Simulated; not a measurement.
# K2AgBiCl6: structure and electronic properties, part 2 of 4

The task, for K2AgBiCl6: find the equilibrium cell, see whether it has a gap, which orbitals make up the states near it and how charge is shared and get the carriers' masses.

DFT r2SCAN, scalar-relativistic, plane waves, PAW. Earlier steps stand in the parts before.

### 3 Full relaxation

input.yaml: that of step 2 with these lines changed.

```diff
@@ -19,3 +19,3 @@
 kpoints:
-  mp_grid: { grid: [4, 4, 4] }
+  mp_grid: { grid: [6, 6, 6] }
 hamiltonian:
@@ -23,3 +23,3 @@
 scf:
-  occupations: { method: gaussian, width: 0.1 }
+  occupations: { method: gaussian, width: 0.02 }
 output:
@@ -28 +28,10 @@
   eigenvalues: true
+  write_density: true
+  write_potential: true
+  elf: true
+  volumetric_format: npy
+relax:
+  adjacent_minimum: "off"
+  f_tol: 0.005
+  max_steps: 80
+  cell: { stress_tol: 0.05 }
```

Command:

```bash
$ dft run input.yaml --threads 2 --pin off --max-ram 5120MiB --backend cpu --events-out ev --progress --plain --runs-dir out
```

Output:

```text
Warning: RAYON_NUM_THREADS=2 ignored (pool sized by the plan → 2); use --threads N
Engine: dft, aarch64-unknown-linux-gnu
Pseudopotentials: kind: paw
Pseudopotential: K, paw, valence charge 9, recommended cutoff 500 eV (meta_gga), K.paw
Pseudopotential: Ag, paw, valence charge 19, recommended cutoff 500 eV (meta_gga), Ag.paw
Pseudopotential: Bi, paw, valence charge 15, recommended cutoff 500 eV (meta_gga), Bi.paw
Pseudopotential: Cl, paw, valence charge 7, recommended cutoff 500 eV (meta_gga), Cl.paw
Functional definition: r2SCAN
  parameter k0 = 0.174
  parameter k1 = 0.065
  parameter a1 = 4.9479
  exchange = r2scan_x(k0 = k0, k1 = k1, a1 = a1)
  correlation = r2scan_c
Crystal: 10 atoms, lattice volume = 317.699 Å³
Basis set: ecut = 500 eV, 7991 PW (Γ), exchange–correlation on 240×240×240 points (64 copies of the dense FFT grid, shifted against one another)
Bands: 57, of which v1, the nominal top of the filled ones, is band 47 counted from 1 (46 counted from 0)
Symmetry: 48 space group operations
Space group: Fm-3m (ITA 225), of the structure as read, at distance tolerance 6.8e-5 Å
k-points: 16 of 216
Non-local potential: K, projectors of the file, l = 0: 3, l = 1: 2, l = 2: 2
Non-local potential: Ag, projectors of the file, l = 0: 3, l = 1: 2, l = 2: 2, l = 3: 1
Non-local potential: Bi, projectors of the file, l = 0: 2, l = 1: 2, l = 2: 2, l = 3: 2
Non-local potential: Cl, projectors of the file, l = 0: 2, l = 1: 2, l = 2: 2
PAW form: soft (Blöchl's): semilocal exchange-correlation on the pseudo side does not see the compensation charge
PAW frozen core: K, regenerated for the run's functional (the file was generated under x = pbe(κ = 0.804, μ = 0.2195149727645171), c = pbe(β = 0.06672455060314922))
PAW frozen core: Ag, regenerated for the run's functional (the file was generated under x = pbe(κ = 0.804, μ = 0.2195149727645171), c = pbe(β = 0.06672455060314922))
PAW frozen core: Bi, regenerated for the run's functional (the file was generated under x = pbe(κ = 0.804, μ = 0.2195149727645171), c = pbe(β = 0.06672455060314922))
PAW frozen core: Cl, regenerated for the run's functional (the file was generated under x = pbe(κ = 0.804, μ = 0.2195149727645171), c = pbe(β = 0.06672455060314922))
PAW one-centre angular grid: K, 302 points (default); XC on 160 Gauss nodes
PAW one-centre angular grid: Ag, 590 points (default); XC on 160 Gauss nodes
PAW one-centre angular grid: Bi, 590 points (default); XC on 160 Gauss nodes
PAW one-centre angular grid: Cl, 302 points (default); XC on 160 Gauss nodes
Initial density: superposition of atomic densities (neutral atoms: chi_scale 0, normalization atom), corrected by the library's trained network
Initial wavefunctions: pseudopotential atomic-orbital guess
Functional: x = r2scan, c = r2scan; τ floored in thin density (d = 2e-4 eV/Å³)
SCF iter   1: F=—  HF=-29615.817382 eV  |F-HF|=—  |Δ(HF+E_count)|=         —  Δρ=4.75e-3  dr2=5.61e-2  dr2_τ=1.98e-2  ethr=1.77e-3  ⟨swp⟩=10.1  Hψ=4260  notcnv=0  defer=4
preconditioner: auto → Resta (q_TF=auto, 2.227 Å⁻¹)  ε∞=3.0  [insulator: Δε(μ)=2.251 eV  Ē_g=12.357 eV  σ=0.020 eV  W_gap=1.00  n_scr=58 (ndim 8)  ℏωp=17.7 eV  f_vac=0.149  D(μ)=0.00/eV (n_scr^D=0)  ε∞_Penn≈3.0]
SCF iter   2: F=—  HF=-29615.859699 eV  |F-HF|=—  |Δ(HF+E_count)|=   4.23e-2  Δρ=2.33e-3  dr2=7.95e-3  dr2_τ=1.00e-3  ethr=5.97e-5  ⟨swp⟩=3.2  Hψ=1682  notcnv=0  defer=77
SCF iter   3: F=—  HF=-29615.859936 eV  |F-HF|=—  |Δ(HF+E_count)|=   2.36e-4  Δρ=8.19e-4  dr2=1.39e-3  dr2_τ=6.50e-5  ethr=8.46e-6  ⟨swp⟩=2.9  Hψ=1616  notcnv=0  defer=77
SCF iter   4: F=—  HF=-29615.859993 eV  |F-HF|=—  |Δ(HF+E_count)|=   5.71e-5  Δρ=1.40e-4  dr2=6.69e-5  dr2_τ=1.01e-5  ethr=1.47e-6  ⟨swp⟩=2.0  Hψ=1219  notcnv=0  defer=77
SCF iter   5: F=—  HF=-29615.860297 eV  |F-HF|=—  |Δ(HF+E_count)|=   3.04e-4  Δρ=3.99e-5  dr2=5.60e-6  dr2_τ=5.13e-7  ethr=7.12e-8  ⟨swp⟩=2.8  Hψ=1544  notcnv=0  defer=77
SCF iter   6: F=—  HF=-29615.860299 eV  |F-HF|=—  |Δ(HF+E_count)|=   2.43e-6  Δρ=1.11e-5  dr2=4.11e-7  dr2_τ=4.14e-8  ethr=5.96e-9  ⟨swp⟩=2.0  Hψ=1241  notcnv=0  defer=77
SCF iter   7: F=-29615.860300 eV  HF=-29615.860300 eV  |F-HF|=1.49e-8  |Δ(HF+E_count)|=   2.27e-7  Δρ=2.39e-6  dr2=3.10e-8  dr2_τ=1.79e-9  ethr=1.06e-10  ⟨swp⟩=18.9  Hψ=7874  notcnv=0
SCF 1 converged in 7 iterations: F = -29615.860300 eV  dr2 = 3.10e-8
relax step   1: F+E_penalty+E_count = -29615.86029953 eV  Δ(F+E_penalty+E_count) = +0.000e0 eV  max|allowed force component| = 1.194e-2 eV/Å  Δτ_max = 0.0000 Å  P = -0.914 GPa  Ω = 317.699 Å³  (7 SCF iters, dr2 threshold 1.00e-7 eV, accepted)
Crystal: 10 atoms, lattice volume = 310.225 Å³
Basis set: ecut = 500 eV, 7799 PW (Γ), exchange–correlation on 240×240×240 points (64 copies of the dense FFT grid, shifted against one another)
Initial density: handed on by an earlier stage of this run
Initial wavefunctions: those handed on with the density
iter 1 solved again at ethr=4.22e-6 eV; its pass at ethr=3.10e-3 eV (dr2=3.96e-3 eV) is discarded
SCF iter   1: F=—  HF=-29615.843273 eV  |F-HF|=—  |Δ(HF+E_count)|=         —  Δρ=7.40e-4  dr2=3.88e-3  dr2_τ=2.94e-2  ethr=4.22e-6  ⟨swp⟩=4.8  Hψ=4796  notcnv=0  defer=1
preconditioner: auto → Resta (q_TF=auto, 2.236 Å⁻¹)  ε∞=3.1  [insulator: Δε(μ)=2.169 eV  Ē_g=12.448 eV  σ=0.020 eV  W_gap=1.00  n_scr=58 (ndim 8)  ℏωp=17.9 eV  f_vac=0.139  D(μ)=0.00/eV (n_scr^D=0)  ε∞_Penn≈3.1]
SCF iter   2: F=—  HF=-29615.886795 eV  |F-HF|=—  |Δ(HF+E_count)|=   4.35e-2  Δρ=4.10e-4  dr2=9.88e-4  dr2_τ=3.90e-5  ethr=4.12e-6  ⟨swp⟩=5.0  Hψ=2065  notcnv=0
SCF iter   3: F=—  HF=-29615.886946 eV  |F-HF|=—  |Δ(HF+E_count)|=   1.51e-4  Δρ=2.48e-4  dr2=2.63e-4  dr2_τ=1.19e-5  ethr=1.05e-6  ⟨swp⟩=2.6  Hψ=1630  notcnv=0
SCF iter   4: F=—  HF=-29615.886895 eV  |F-HF|=—  |Δ(HF+E_count)|=   5.14e-5  Δρ=1.04e-4  dr2=5.67e-5  dr2_τ=3.39e-6  ethr=2.79e-7  ⟨swp⟩=2.0  Hψ=1658  notcnv=0
SCF iter   5: F=—  HF=-29615.886890 eV  |F-HF|=—  |Δ(HF+E_count)|=   5.02e-6  Δρ=2.70e-5  dr2=2.54e-6  dr2_τ=2.31e-7  ethr=6.03e-8  ⟨swp⟩=2.0  Hψ=1392  notcnv=0
SCF iter   6: F=-29615.886892 eV  HF=-29615.886892 eV  |F-HF|=2.52e-8  |Δ(HF+E_count)|=   2.32e-6  Δρ=7.59e-6  dr2=1.59e-7  dr2_τ=1.22e-8  ethr=1.06e-9  ⟨swp⟩=15.7  Hψ=8053  notcnv=0
SCF 2 converged in 6 iterations: F = -29615.886892 eV  dr2 = 1.59e-7
relax step   2: F+E_penalty+E_count = -29615.88689233 eV  Δ(F+E_penalty+E_count) = -2.659e-2 eV  max|allowed force component| = 9.878e-2 eV/Å  Δτ_max = 0.0019 Å  P = -0.197 GPa  Ω = 310.225 Å³  energy of the carried Pulay correction = +7.677e-4 eV  (6 SCF iters, dr2 threshold 1.00e-6 eV, accepted)
Crystal: 10 atoms, lattice volume = 304.654 Å³
iter 1 solved again at ethr=4.43e-6 eV; its pass at ethr=3.10e-3 eV (dr2=4.16e-3 eV) is discarded
SCF iter   1: F=—  HF=-29615.866481 eV  |F-HF|=—  |Δ(HF+E_count)|=         —  Δρ=1.11e-3  dr2=4.45e-3  dr2_τ=6.13e-2  ethr=4.43e-6  ⟨swp⟩=4.6  Hψ=4948  notcnv=0  defer=1
preconditioner: auto → Resta (q_TF=auto, 2.243 Å⁻¹)  ε∞=3.1  [insulator: Δε(μ)=2.060 eV  Ē_g=12.473 eV  σ=0.020 eV  W_gap=1.00  n_scr=58 (ndim 8)  ℏωp=18.1 eV  f_vac=0.131  D(μ)=0.00/eV (n_scr^D=0)  ε∞_Penn≈3.1]
SCF iter   2: F=—  HF=-29615.887910 eV  |F-HF|=—  |Δ(HF+E_count)|=   2.14e-2  Δρ=4.67e-4  dr2=7.21e-4  dr2_τ=6.50e-5  ethr=4.43e-6  ⟨swp⟩=4.8  Hψ=2096  notcnv=0  defer=1
SCF iter   3: F=—  HF=-29615.887831 eV  |F-HF|=—  |Δ(HF+E_count)|=   7.83e-5  Δρ=2.43e-4  dr2=2.76e-4  dr2_τ=7.70e-6  ethr=7.67e-7  ⟨swp⟩=2.0  Hψ=1662  notcnv=0  defer=1
SCF iter   4: F=—  HF=-29615.888062 eV  |F-HF|=—  |Δ(HF+E_count)|=   2.31e-4  Δρ=9.81e-5  dr2=4.07e-5  dr2_τ=3.03e-6  ethr=2.94e-7  ⟨swp⟩=2.2  Hψ=1384  notcnv=0  defer=1
SCF iter   5: F=—  HF=-29615.888059 eV  |F-HF|=—  |Δ(HF+E_count)|=   3.00e-6  Δρ=2.98e-5  dr2=2.10e-6  dr2_τ=2.18e-7  ethr=4.33e-8  ⟨swp⟩=2.0  Hψ=1643  notcnv=0  defer=1
SCF iter   6: F=-29615.888062 eV  HF=-29615.888062 eV  |F-HF|=1.37e-7  |Δ(HF+E_count)|=   2.56e-6  Δρ=5.40e-6  dr2=1.03e-7  dr2_τ=9.86e-9  ethr=6.49e-10  ⟨swp⟩=17.2  Hψ=8147  notcnv=0
SCF 3 converged in 6 iterations: F = -29615.888062 eV  dr2 = 1.03e-7
relax step   3: F+E_penalty+E_count = -29615.88806201 eV  Δ(F+E_penalty+E_count) = -1.170e-3 eV  max|allowed force component| = 1.228e-1 eV/Å  Δτ_max = 0.0267 Å  P = +0.086 GPa  Ω = 304.654 Å³  energy of the carried Pulay correction = +1.352e-3 eV  (6 SCF iters, dr2 threshold 6.10e-7 eV, accepted)
[... 10 lines left out ...]
relax step   4: F+E_penalty+E_count = -29615.89329993 eV  Δ(F+E_penalty+E_count) = -5.238e-3 eV  max|allowed force component| = 2.178e-3 eV/Å  Δτ_max = 0.0133 Å  P = +0.006 GPa  Ω = 306.716 Å³  energy of the carried Pulay correction = +1.134e-3 eV  (5 SCF iters, dr2 threshold 9.42e-7 eV, accepted)
Initial wavefunctions: pseudopotential atomic-orbital guess (no wavefunctions were taken with the density)
iter 1 solved again at ethr=8.53e-8 eV; its pass at ethr=3.10e-3 eV (dr2=8.02e-5 eV) is discarded
SCF iter   1: F=—  HF=-29615.891892 eV  |F-HF|=—  |Δ(HF+E_count)|=         —  Δρ=4.36e-5  dr2=1.08e-6  dr2_τ=4.06e-6  ethr=8.53e-8  ⟨swp⟩=4.4  Hψ=7454  notcnv=0
preconditioner: auto → Resta (q_TF=auto, 2.240 Å⁻¹)  ε∞=3.1  [insulator: Δε(μ)=2.155 eV  Ē_g=12.443 eV  σ=0.020 eV  W_gap=1.00  n_scr=58 (ndim 8)  ℏωp=18.0 eV  f_vac=0.133  D(μ)=0.00/eV (n_scr^D=0)  ε∞_Penn≈3.1]
SCF iter   2: F=—  HF=-29615.892209 eV  |F-HF|=—  |Δ(HF+E_count)|=   3.17e-4  Δρ=2.25e-5  dr2=3.42e-7  dr2_τ=1.82e-7  ethr=1.15e-9  ⟨swp⟩=2.0  Hψ=1661  notcnv=0
SCF iter   3: F=—  HF=-29615.892209 eV  |F-HF|=—  |Δ(HF+E_count)|=   6.79e-7  Δρ=4.83e-6  dr2=6.41e-8  dr2_τ=7.69e-9  ethr=3.63e-10  ⟨swp⟩=2.0  Hψ=1600  notcnv=0
SCF iter   4: F=—  HF=-29615.892209 eV  |F-HF|=—  |Δ(HF+E_count)|=  5.82e-11  Δρ=1.08e-6  dr2=5.45e-9  dr2_τ=2.74e-10  ethr=6.81e-11  ⟨swp⟩=2.0  Hψ=1648  notcnv=0
SCF iter   5: F=—  HF=-29615.892209 eV  |F-HF|=—  |Δ(HF+E_count)|=   2.99e-9  Δρ=4.12e-7  dr2=4.00e-10  dr2_τ=8.77e-11  ethr=5.80e-12  ⟨swp⟩=2.0  Hψ=1529  notcnv=0
SCF iter   6: F=-29615.892209 eV  HF=-29615.892209 eV  |F-HF|=1.82e-11  |Δ(HF+E_count)|=  2.22e-10  Δρ=1.38e-7  dr2=4.58e-11  dr2_τ=7.95e-12  ethr=1.00e-12  ⟨swp⟩=9.5  Hψ=5141  notcnv=0
SCF 5 converged in 6 iterations: F = -29615.892209 eV  dr2 = 4.58e-11
relax step   5: F+E_penalty+E_count = -29615.89220921 eV  Δ(F+E_penalty+E_count) = +1.091e-3 eV  max|allowed force component| = 2.246e-3 eV/Å  Δτ_max = 0.0000 Å  P = +0.004 GPa  Ω = 306.716 Å³  stress off target by 3.88e-3 GPa  SCF on the basis re-selected at this cell (its energy is not comparable with the rows above)  (6 SCF iters)
basis re-selected at this cell: Δ(F+E_penalty+E_count) = +1.091e-3 eV, ΔP = -0.002 GPa vs the last step (what re-selecting the basis moved, of the pressure what is left beyond the Pulay correction that the steps carried, after the strain that the cell walked since its last selection, with what the two solves' SCF thresholds leave and, on support functions, any second-order correction that the steps lacked; it is no measure of the basis error at this ecutwfc). This SCF's stress stands 3.88e-3 GPa from its target on what of the cell is left free (relax.cell.stress_tol is 5.00e-2 GPa) and its largest allowed force component is 2.25e-3 eV/Å (relax.f_tol is 5.00e-3 eV/Å): within both
SCF converged after 6 iterations
Free energy (F): -29615.892209 eV
Harris-Foulkes:  -29615.892209 eV  (|F-HF|=1.82e-11)
Internal energy: -29615.892209 eV  (E = F + TS)
E sigma→0 (E₀):  -29615.892209 eV
Fermi energy:    4.606542 eV
--- Per-component energies (eV) ---
  E_band       = -1055.318303
  E_kinetic    = 2299.151660
  E_local      = -9058.254188  (includes V_loc(G=0)·N_el)
  E_nonlocal   = 845.214344
  E_hartree    = 3555.896276
  E_xc         = -1211.403974
  E_vxc        = -1600.201458  (∫ρ·V_xc dr)
  E_paw        = -20187.866898  (= ΣΔE_a)
  E_vpaw       = -748.545069  (= ΣTr[D̂ρ^β])
  E_aug_tail   = -0.000014  (compensation charges beyond the density's cutoff)
  E_vtau       = 95.523466  (kinetic-family band-sum trace: ∫τ·v_τ [+ j·A + Jᵃ·Aᵃ] dr)
  E_ewald      = -5857.784840
  E_core_change = -0.844574  (= ΣΔE_core)
  E_smearing   = -0.000000  (= −TS)
  E_closure    = 0.000000  (closes the sum)
  Σ components = -29615.892209   (vs F -29615.892209, Δ=0.00e0)
--- Forces (eV/Å), atoms counted from 1 ---
  atom   1  K      0.00000000     0.00000000     0.00000000
  atom   2  K     -0.00000000    -0.00000000    -0.00000000
  atom   3  Ag     0.00000000    -0.00000000    -0.00000000
  atom   4  Bi     0.00000000    -0.00000000    -0.00000000
  atom   5  Cl    -0.00224605    -0.00000000     0.00000000
  atom   6  Cl     0.00000000     0.00000000    -0.00224605
  atom   7  Cl     0.00224605     0.00000000    -0.00000000
  atom   8  Cl     0.00000000    -0.00224605     0.00000000
  atom   9  Cl    -0.00000000     0.00224605    -0.00000000
  atom  10  Cl    -0.00000000    -0.00000000     0.00224605
  max |Σ_I F_I| component: 9.69e-18 eV/Å
--- Stress (GPa, compression-positive) ---
        0.003885      -0.000000      -0.000000
       -0.000000       0.003885      -0.000000
       -0.000000       0.000000       0.003885
  P = ⅓ Tr σ = 0.0039 GPa (0.039 kbar)
--- Band table (eV; the first three rows and the last of 16) ---
  k-point 0: bands = ["-88.8757", "-51.5582", "-51.5582", "-51.5582", "-27.7057", "-27.7052", "-20.4730", "-20.4730", "-20.4248", "-20.4248", "-20.4248", "-12.4705", "-11.7694", "-11.7694", "-11.7694", "-11.5233", "-11.5233", "-10.3949", "-10.3949", "-10.3949", "-10.3879", "-10.3879", "-10.3879", "-7.1357", "-1.3736", "-1.3736", "-1.3736", "-0.6251", "-0.6251", "-0.3129", "-0.3129", "-0.3129", "0.5020", "1.0042", "1.0042", "1.0042", "1.0785", "1.0785", "1.0785", "1.3623", "1.3623", "1.3623", "1.5519", "1.5519", "1.5519", "2.7725", "2.7725", "6.5240", "6.5240", "6.5240", "7.2327", "8.7262", "9.3441", "9.3441", "9.6768", "10.2894", "10.2894"]
  k-point 1: bands = ["-88.8757", "-51.5582", "-51.5582", "-51.5582", "-27.7056", "-27.7052", "-20.4730", "-20.4730", "-20.4248", "-20.4248", "-20.4248", "-12.4459", "-11.8100", "-11.7615", "-11.7615", "-11.5338", "-11.5338", "-10.3933", "-10.3933", "-10.3903", "-10.3870", "-10.3870", "-10.3855", "-7.0970", "-1.5381", "-1.4253", "-1.4253", "-0.4773", "-0.4773", "-0.2845", "-0.2648", "-0.2648", "0.4782", "0.8731", "0.8731", "1.0375", "1.0915", "1.0915", "1.1651", "1.4320", "1.4320", "1.4496", "1.4727", "1.4727", "1.5116", "2.5794", "2.5794", "6.3021", "6.8096", "6.8096", "7.4708", "8.8738", "9.4804", "9.4804", "9.7513", "10.3329", "10.3866"]
  k-point 2: bands = ["-88.8757", "-51.5582", "-51.5582", "-51.5582", "-27.7055", "-27.7053", "-20.4730", "-20.4730", "-20.4248", "-20.4248", "-20.4248", "-12.3857", "-11.9013", "-11.7432", "-11.7432", "-11.5572", "-11.5572", "-10.3897", "-10.3897", "-10.3859", "-10.3859", "-10.3823", "-10.3802", "-7.0180", "-1.8132", "-1.5010", "-1.5010", "-0.1980", "-0.1557", "-0.1557", "-0.1370", "-0.1370", "0.2885", "0.6323", "0.6323", "1.1037", "1.1037", "1.1305", "1.2755", "1.2755", "1.3773", "1.4048", "1.5088", "1.5088", "1.6667", "2.2479", "2.2479", "5.8909", "7.3816", "7.3816", "8.0459", "9.0901", "9.8300", "9.8300", "9.9557", "10.4438", "10.5309"]
  k-point 15: bands = ["-88.8757", "-51.5582", "-51.5582", "-51.5582", "-27.7055", "-27.7054", "-20.4730", "-20.4730", "-20.4248", "-20.4248", "-20.4248", "-12.3285", "-11.8605", "-11.7834", "-11.7807", "-11.6390", "-11.5399", "-10.3860", "-10.3854", "-10.3846", "-10.3811", "-10.3782", "-10.3729", "-6.9683", "-1.6109", "-1.2033", "-1.1271", "-0.7388", "-0.3868", "-0.2839", "-0.0351", "0.1477", "0.3781", "0.4749", "0.6165", "0.6827", "0.7200", "0.7396", "0.8595", "1.1096", "1.1167", "1.3950", "1.5141", "1.6641", "1.7241", "2.4268", "3.4305", "6.8658", "7.0665", "7.2319", "9.1595", "9.3420", "9.5920", "9.7086", "10.1511", "10.5903", "10.8420"]
--- Relaxed structure (4 steps of the walk, 4 accepted, 1 SCFs on fresh bases) ---
  F+E_penalty+E_count = -29615.89220921 eV   max|allowed force component| = 2.246e-3 eV/Å   (the final SCF, on the basis selected at the relaxed cell)
  cell:  # Å, volume = 306.7157 Å³
    - [-4.6972961328200695e-35, 5.35264757994859, 5.35264757994859]
    - [5.35264757994859, -2.1257255159741843e-34, 5.35264757994859]
    - [5.35264757994859, 5.35264757994859, -1.4012273090462871e-34]
  atoms:
    - { symbol: K, position: [0.7500000000000001, 0.7500000000000001, 0.7500000000000001] }
    - { symbol: K, position: [0.25, 0.25, 0.25] }
    - { symbol: Ag, position: [0.5, 0.5, 0.5] }
    - { symbol: Bi, position: [3.403275112061749e-20, -6.205972263171451e-20, 7.807513492377058e-20] }
    - { symbol: Cl, position: [0.7484810212511284, 0.25151897874887164, 0.25151897874887164] }
    - { symbol: Cl, position: [0.25151897874887164, 0.25151897874887164, 0.7484810212511284] }
    - { symbol: Cl, position: [0.2515189787488715, 0.7484810212511285, 0.7484810212511284] }
    - { symbol: Cl, position: [0.25151897874887164, 0.7484810212511284, 0.25151897874887164] }
    - { symbol: Cl, position: [0.7484810212511285, 0.2515189787488715, 0.7484810212511284] }
    - { symbol: Cl, position: [0.7484810212511285, 0.7484810212511285, 0.2515189787488715] }
```

It took 1.7 min on 2 threads of Arm Neoverse V2, shared host; peak memory 1.8 GiB.

Relaxation path:

```csv
step,E - E(step 1) (eV/cell),largest force component (eV/Å),pressure (GPa),volume (Å³)
1,0.0000,0.0119,-0.91,317.70
2,-0.0266,0.0988,-0.20,310.22
3,-0.0278,0.1228,0.09,304.65
4,-0.0330,0.0022,0.01,306.72
5,-0.0319,0.0022,0.00,306.72
```

Step 1 is the start. Step 5 repeats the geometry before it on a plane-wave basis chosen anew for that cell, so its energy need not be comparable with the rows above.

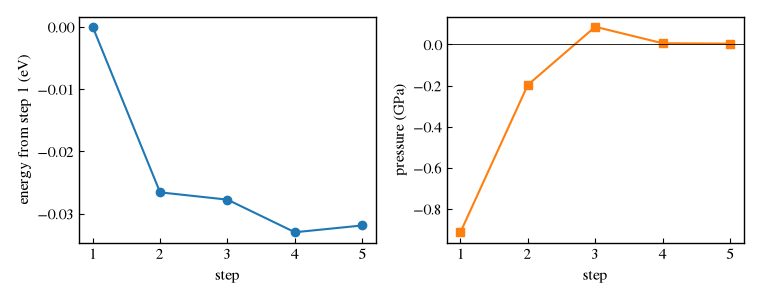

Energy and pressure along the relaxation.

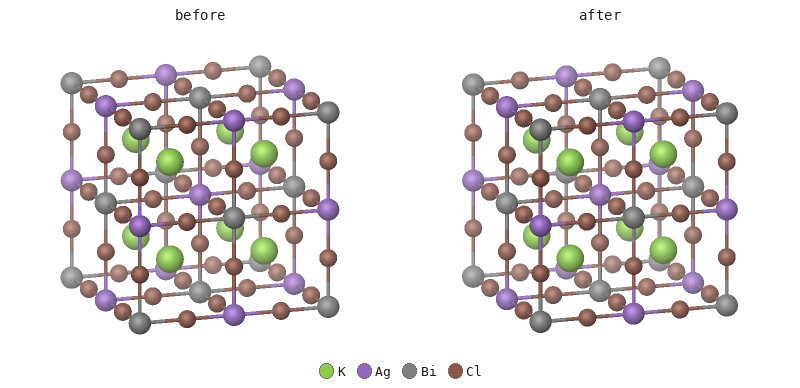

The structure before (left) and after (right) the relaxation, drawn at the same scale.

Lengths and angles in the start's conventional setting:

|  | before | after | change |
| --- | --- | --- | --- |
| a (Å) | 10.832 | 10.705 | -1.2 % |
| b (Å) | 10.832 | 10.705 | -1.2 % |
| c (Å) | 10.832 | 10.705 | -1.2 % |
| volume (Å³/atom) | 31.77 | 30.67 | -3.5 % |
| shortest distance (Å) | 2.703 | 2.660 | -1.6 % |
| space group (0.01 Å) | Fm-3m | Fm-3m | same |

The run keeps the 48 symmetry operations of the start, so it could not have lowered the symmetry.

Axes a, b and c in the maps are those of this run's conventional cell (a, b, c = 10.705, 10.705, 10.705 Å).

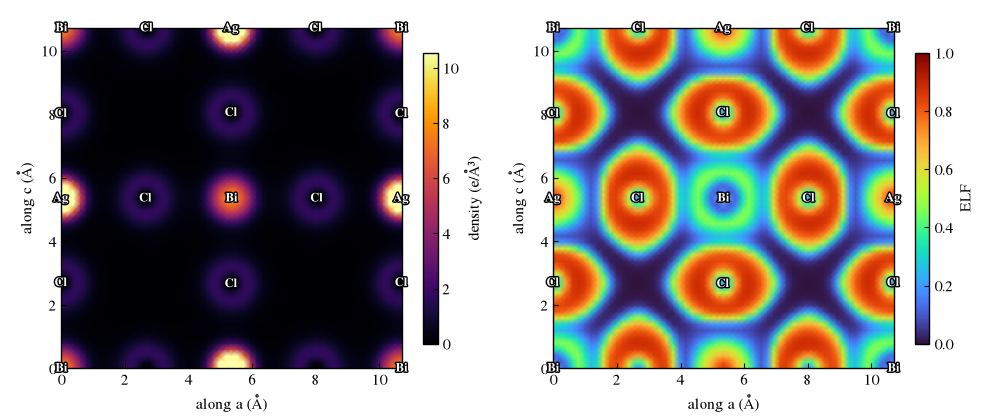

Density (left) and ELF (right) in a lattice plane of the grid's cell (edges 10.71 and 10.71 Å, at 0.000 of the third edge), which holds Ag and Bi and Cl. Only atoms in the plane are labelled; the density scale stops at 10.54 e/Å³. Both are smooth fields of the valence electrons: close to the nuclei they are not physical.

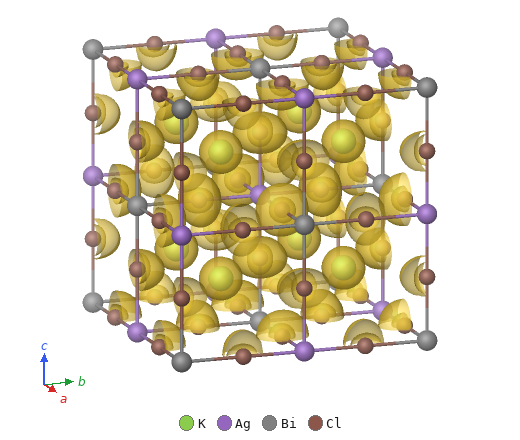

Surface of ELF = 0.83, drawn in one cell.

Outside the cores ELF peaks at 0.89 in the shell around Cl, 0.8 Å from Cl.

[end of part 2 of 4]
